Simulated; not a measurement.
Related calculations, starting from CdS (Greenockite).

Symmetry: P6_3mc, No. 186, hexagonal system. The conventional cell has a = 4.137 Å, b = 4.137 Å, c = 6.714 Å, α = 90.00°, β = 90.00°, γ = 120.00°. Nearest to Cd lie 4 S at 2.52 to 2.53 Å. Nearest to S lie 4 Cd at 2.52 to 2.53 Å. Farther neighbours and most contacts between anions are not listed.

```
Cd S
1.0
     4.13700    0.00000    0.00000
    -2.06850    3.58275    0.00000
     0.00000    0.00000    6.71440
Cd S
2 2
Direct
  0.66667 0.33333 0.00000
  0.33333 0.66667 0.50000
  0.66667 0.33333 0.37500
  0.33333 0.66667 0.87500
```

The cell and positions come from the Crystallography Open Database and are kept as given unless a step says otherwise.

Gaps on one mesh (6×6×4 mesh, 415 empty bands, screening to 150 eV, PAW set soft_1 files) as the start is changed. Program: an electronic-structure code.

```tsv
run	U (eV)	start gap (eV)	G0W0 gap (eV)
PBE	0	1.218	2.046
PBE+U(Cd-d,3)	3	1.321	2.119
PBE+U(Cd-d,5)	5	1.375	2.168
```

Question: Fit the last column against U by a straight line and predict the withheld run, PBE+U(Cd-d,2) (U = 2). How good is the prediction?

Least squares: the means are x = 2.667 and y = 2.111 eV; Σ(x − x̄)(y − ȳ) = 0.3097 and Σ(x − x̄)² = 12.67, so the slope is 0.02445.

G0W0: 2.046 +0.0244 x eV, with an r.m.s. residual of 0.000 eV. It predicts 2.095 eV; the run gave 2.095 eV, a miss of +0.000 eV, 0 % of the range of the series. The prediction is good.

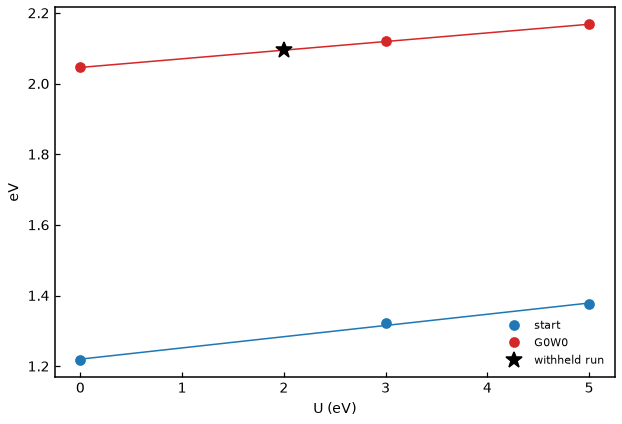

The fit and the withheld run.

The slopes are 0.032 (start) and 0.024 (G0W0) eV per unit.

Limits: not at the basis limit; no spin-orbit coupling.

Measured cost of this study's runs, whether or not they are used above (G0W0, CdS, 4 atoms, k-mesh 6×6×4, cutoff 420 eV, 415 empty bands, screening cutoff 150 eV, contour deformation), all on 1 × NVIDIA H100 80GB HBM3 (shared by up to 6 runs) with 3 threads of AMD EPYC 7R13 (Zen 3), shared host:

| level | runs | wall time |
| --- | --- | --- |
| PBE | 1 | 53 s |
| PBE+U | 3 | 51 s to 1.8 min each |

[Paths, hosts, dates, memory and timing lines, banners, echoed tables and standing remarks are left out of the program output.]

[Logs are printed without paths, hosts, clocks, repeated set-up lines and the standing remarks that a program may print on its own settings, such as how far it seeks lower states.]

[Runs of the session that timed out or met a known fault of the program may be left out.]

[Cells called generated may have been cut or substituted from an entry of the Crystallography Open Database or the Materials Project.]

[Hosts, paths, dates, database ids (printed as entryN), source tags and the programs' standing remarks are cut or masked in the printed files.]
